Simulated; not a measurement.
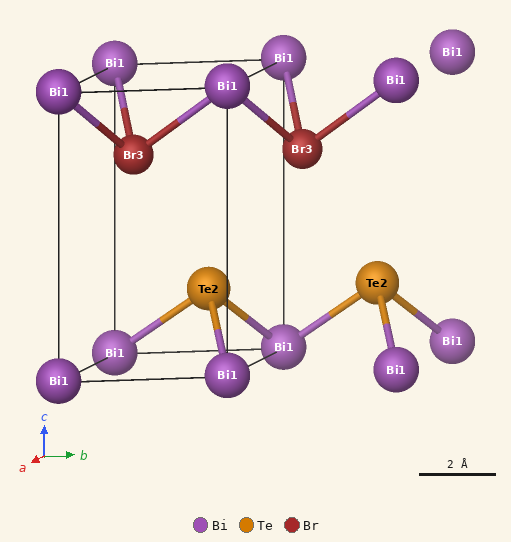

*The input geometry (ball-and-stick view of the cell of the calculation, repeated 1 × 2 × 1, seen slightly off an axis; atoms are numbered from 1 in the order of the input).*

## Run report: BiTeBr, single-point calculation

System: BiTeBr (3 atoms in the cell).
Method: DFT PBE, scalar-relativistic, plane waves, PAW, no spin polarisation.

The structure derives from a Materials Project entry. Figures and captions count atoms from 1; the log counts them from 0 in places.

**The program's output**
```
Engine: dft, aarch64-unknown-linux-gnu
Pseudopotentials: kind: paw
Pseudopotential: Bi, paw, valence charge 15, recommended cutoff 420 eV (normal), Bi.paw
Pseudopotential: Te, paw, valence charge 16, recommended cutoff 420 eV (normal), Te.paw
Pseudopotential: Br, paw, valence charge 7, recommended cutoff 420 eV (normal), Br.paw
Functional definition: PBE
  parameter kappa = 0.804
  parameter beta = 0.06672455060314922
  exchange = pbe_x(kappa = kappa, mu = beta*pi^2/3)
  correlation = pbe_c(beta = beta)
Crystal: 3 atoms, lattice volume = 140.598 Å³
Basis set: ecut = 420 eV, 2769 PW (Γ), exchange–correlation on 64×64×108 points (8 copies of the dense FFT grid, shifted against one another)
Bands: 23, of which v1, the nominal top of the filled ones, is band 19 counted from 1 (18 counted from 0)
Symmetry: 6 space group operations
Space group: P3m1 (ITA 156), of the structure as read, at distance tolerance 5.2e-5 Å
k-points: 43 of 324 (time reversal used)
Non-local potential: Bi, projectors of the file, l = 0: 2, l = 1: 2, l = 2: 2, l = 3: 2
Non-local potential: Te, projectors of the file, l = 0: 2, l = 1: 2, l = 2: 2, l = 3: 2
Non-local potential: Br, projectors of the file, l = 0: 2, l = 1: 2, l = 2: 2
PAW form: soft (Blöchl's): semilocal exchange-correlation on the pseudo side does not see the compensation charge
PAW one-centre angular grid: Bi, 590 points (default); XC on 64 Gauss nodes
PAW one-centre angular grid: Te, 590 points (default); XC on 64 Gauss nodes
PAW one-centre angular grid: Br, 110 points (default); XC on 64 Gauss nodes
Initial density: superposition of atomic densities (neutral atoms: chi_scale 0, normalization atom), corrected by the library's trained network
Initial wavefunctions: pseudopotential atomic-orbital guess
Functional: x = pbe(κ = 0.804, μ = 0.2195149727645171), c = pbe(β = 0.06672455060314922)
SCF iter   1: F=—  HF=-22160.873305 eV  |F-HF|=—  |Δ(HF+E_count)|=         —  Δρ=2.06e-3  dr2=2.58e-2  ethr=1.77e-3  ⟨swp⟩=7.6  Hψ=5181  notcnv=0
preconditioner: auto → Resta (q_TF=auto, 2.194 Å⁻¹)  ε∞=3.7  [insulator: Δε(μ)=1.376 eV  Ē_g=8.039 eV  σ=0.050 eV  W_gap=1.00  n_scr=22 (ndim 8)  ℏωp=13.3 eV  f_vac=0.189  D(μ)=0.00/eV (n_scr^D=0)  ε∞_Penn≈3.7]
SCF iter   2: F=—  HF=-22160.868532 eV  |F-HF|=—  |Δ(HF+E_count)|=   4.77e-3  Δρ=7.14e-4  dr2=1.31e-3  ethr=6.79e-5  ⟨swp⟩=2.3  Hψ=1756  notcnv=0
SCF iter   3: F=—  HF=-22160.868550 eV  |F-HF|=—  |Δ(HF+E_count)|=   1.82e-5  Δρ=3.73e-4  dr2=2.25e-4  ethr=3.44e-6  ⟨swp⟩=2.3  Hψ=1417  notcnv=0
SCF iter   4: F=—  HF=-22160.868763 eV  |F-HF|=—  |Δ(HF+E_count)|=   2.13e-4  Δρ=1.17e-4  dr2=4.79e-5  ethr=5.92e-7  ⟨swp⟩=2.0  Hψ=1383  notcnv=0
SCF iter   5: F=—  HF=-22160.868791 eV  |F-HF|=—  |Δ(HF+E_count)|=   2.80e-5  Δρ=3.95e-5  dr2=3.73e-6  ethr=1.26e-7  ⟨swp⟩=2.0  Hψ=1278  notcnv=0
SCF iter   6: F=—  HF=-22160.868797 eV  |F-HF|=—  |Δ(HF+E_count)|=   5.97e-6  Δρ=1.25e-5  dr2=3.07e-7  ethr=9.82e-9  ⟨swp⟩=2.0  Hψ=1631  notcnv=0
SCF iter   7: F=-22160.868797 eV  HF=-22160.868797 eV  |F-HF|=5.93e-8  |Δ(HF+E_count)|=   2.41e-7  Δρ=4.02e-6  dr2=6.03e-8  ethr=2.63e-10  ⟨swp⟩=12.2  Hψ=8979  notcnv=0
SCF 1 converged in 7 iterations: F = -22160.868797 eV  dr2 = 6.03e-8
  greatest PAW one-centre occupation: 0.998 electrons in one spin orbital (limit 2), on the Te atom at site 1 (counted from 0), in its partial waves of l = 2
SCF converged after 7 iterations
Free energy (F): -22160.868797 eV
Harris-Foulkes:  -22160.868797 eV  (|F-HF|=5.93e-8)
Internal energy: -22160.868797 eV  (E = F + TS)
E sigma→0 (E₀):  -22160.868797 eV
Fermi energy:    3.420540 eV
--- Per-component energies (eV) ---
  E_band       = -556.965682
  E_kinetic    = 607.883350
  E_local      = -4384.390148  (includes V_loc(G=0)·N_el)
  E_nonlocal   = 320.873137
  E_hartree    = 1961.671187
  E_xc         = -536.611584
  E_vxc        = -346.973584  (∫ρ·V_xc dr)
  E_paw        = -17571.745726  (= ΣΔE_a)
  E_vpaw       = -677.695799  (= ΣTr[D̂ρ^β])
  E_aug_tail   = -0.000606  (compensation charges beyond the density's cutoff)
  E_ewald      = -2558.548407
  E_smearing   = -0.000000  (= −TS)
  E_closure    = -0.000000  (closes the sum)
  Σ components = -22160.868797   (vs F -22160.868797, Δ=0.00e0)
--- Forces (eV/Å), atoms counted from 1 ---
  atom   1  Bi     0.00000000     0.00000000     0.53179323
  atom   2  Te    -0.00000000     0.00000000    -1.23006266
  atom   3  Br     0.00000000    -0.00000000     0.69821055
  max |Σ_I F_I| component: 5.89e-5 eV/Å
--- Stress (GPa, compression-positive) ---
       -3.996070       0.000000      -0.000000
        0.000000      -3.996070       0.000000
       -0.000000       0.000000      -4.459660
  P = ⅓ Tr σ = -4.1506 GPa (-41.506 kbar)
--- Band table (eV; the first three rows and the last of 43) ---
  k-point 0: bands = ["-32.8408", "-32.8408", "-32.8330", "-32.8330", "-32.8308", "-19.7482", "-19.7482", "-19.7445", "-19.7348", "-19.7348", "-10.6484", "-8.1686", "-5.5436", "1.4000", "1.6452", "1.6452", "2.2816", "2.5932", "2.5932", "4.3909", "5.0103", "5.0103", "8.5613"]
  k-point 1: bands = ["-32.8408", "-32.8408", "-32.8330", "-32.8330", "-32.8308", "-19.7482", "-19.7482", "-19.7445", "-19.7348", "-19.7348", "-10.6467", "-8.1779", "-5.5276", "1.2762", "1.6415", "1.6415", "2.4663", "2.6059", "2.6059", "4.2605", "4.9869", "4.9869", "8.8662"]
  k-point 2: bands = ["-32.8408", "-32.8408", "-32.8330", "-32.8330", "-32.8308", "-19.7482", "-19.7482", "-19.7445", "-19.7348", "-19.7348", "-10.6450", "-8.1871", "-5.5116", "1.1784", "1.6379", "1.6379", "2.6186", "2.6186", "2.6393", "4.1198", "4.9636", "4.9636", "9.2280"]
  k-point 42: bands = ["-32.8405", "-32.8404", "-32.8332", "-32.8332", "-32.8305", "-19.7448", "-19.7448", "-19.7402", "-19.7385", "-19.7371", "-10.4465", "-7.0539", "-6.6061", "0.0603", "0.3339", "0.4174", "1.9037", "2.1419", "2.3218", "5.0732", "5.6672", "5.9498", "10.1204"]
```

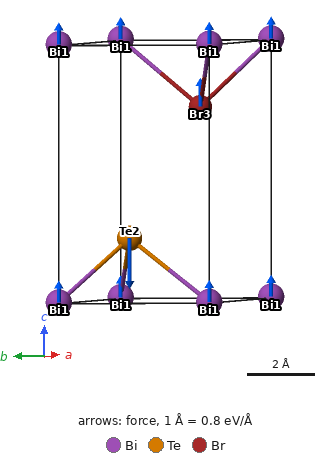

*Forces on the atoms as blue arrows (ball-and-stick view of the cell of the calculation, seen at an oblique angle; atoms are numbered from 1 in the order of the input).*

The largest act on Te2 (1.23 eV/Å); Br3 (0.70 eV/Å); Bi1 (0.53 eV/Å). The geometry is not a stationary point of this energy.

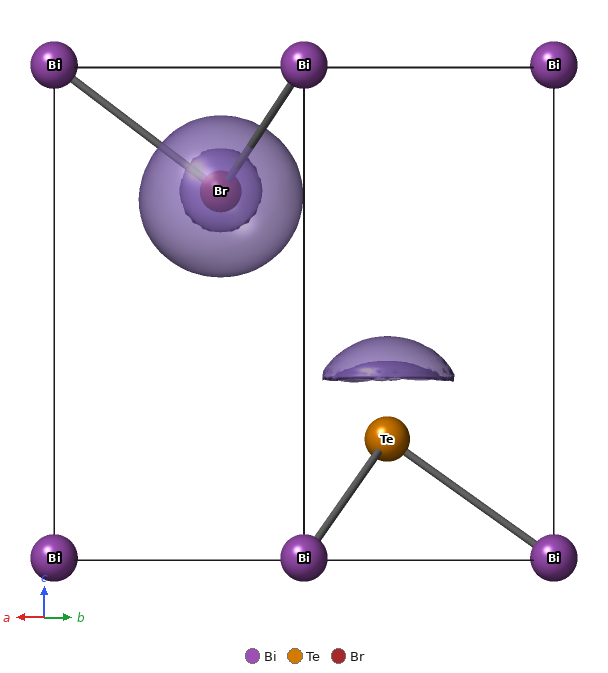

*Isosurface of the ELF at 0.75 (purple), seen along [110]. Only the valence region is drawn (cores and ρ < 0.01 e/Å³ removed). Sticks mark near contacts. The outline is the cell set on symmetry axes.*

Values along the shortest contacts: Bi–Te (3.24 Å): the ELF peaks at about 0.70 in the valence shell of Te, 1.3 Å from its nucleus, and drops to about 0.35 between the two atoms. Bi–Br (3.31 Å): the ELF peaks at about 0.90 in the valence shell of Br, 0.9 Å from its nucleus, and drops to about 0.20 between the two atoms. Core electrons are frozen (PAW), so the fields are smoothed inside the atomic spheres.

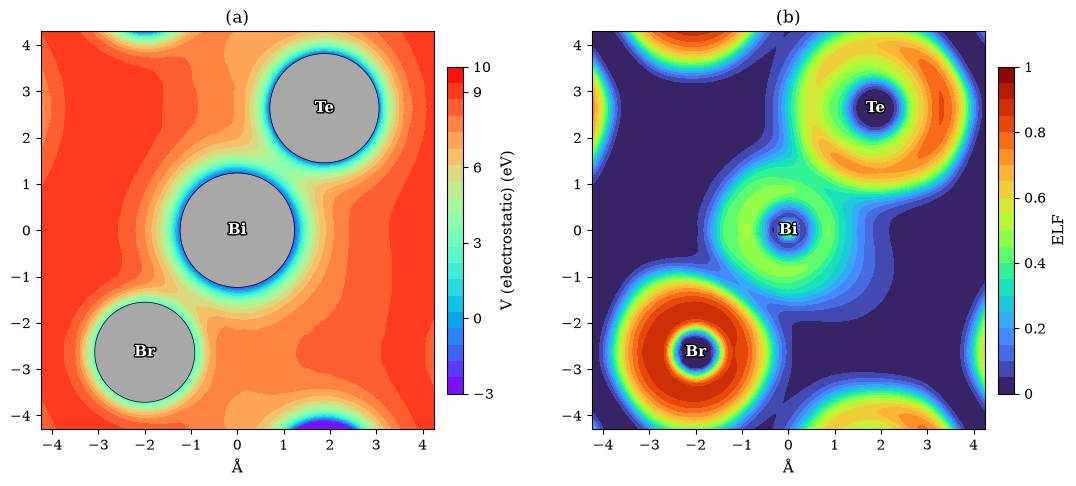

*(a) electrostatic potential energy of an electron; (b) ELF on the (110) plane of the conventional cell. Grey discs, where drawn, cover atomic cores.*

The section cuts through Bi, Te and Br sites. Bi–Te (3.24 Å): the ELF peaks at about 0.70 in the valence shell of Te, 1.3 Å from its nucleus, and drops to about 0.35 between the two atoms. Bi–Br (3.31 Å): the ELF peaks at about 0.90 in the valence shell of Br, 0.9 Å from its nucleus, and drops to about 0.20 between the two atoms. The strong features right at Bi lie inside the PAW spheres (semicore, d or f shells) and say nothing about bonding. Outside the cores the potential energy rises away from the atoms and is highest about 2.6 Å from the nearest atoms; outside the discs it spans about 12 eV, and its zero is arbitrary.

The run was set up as follows.

**Input file**
```yaml
crystal:
  lattice:
    - [4.5636, 0.0, 0.0]
    - [-2.2818, 3.9521935327, 0.0]
    - [0.0, 0.0, 7.7953]
  atoms:
    - { symbol: Bi, position: [0.0, 0.0, 0.0050287113] }
    - { symbol: Te, position: [0.3333333333, 0.6666666667, 0.2463538678] }
    - { symbol: Br, position: [0.6666666667, 0.3333333333, 0.7486174209] }
basis:
  ecutwfc: 420
kpoints:
  mp_grid: { grid: [9, 9, 4] }
hamiltonian:
  xc: pbe
  pseudopotentials: { kind: paw }
scf:
  occupations: { method: gaussian, width: 0.05 }
output:
  forces: true
  stress: true
  eigenvalues: true
  write_density: true
  write_potential: true
  elf: true
  volumetric_format: npy
```

Launched with:
```bash
dft run input.yaml --threads 1 --pin off --max-ram 2048MiB --backend cpu --events-out ev --progress --plain --runs-dir out
```

**Key numbers**

| quantity | value |
| --- | --- |
| outcome | converged |
| space group (tolerance 0.01 Å) | P3m1 (156) |
| electrons treated | 38 |
| free energy | −22160.8688 eV |
| Fermi energy | 3.421 eV |
| gap on the k-point mesh | 1.40 eV |
| pressure | −4.15 GPa |
| largest force (length of the vector) | 1.230 eV/Å |
| hardware | 1 thread of Arm Neoverse N1, 98 GiB of memory available, shared host |
| wall time | 35 s |
| peak memory | 0.4 GiB |

**Notes**

Spin–orbit coupling is left out, which matters for Bi.
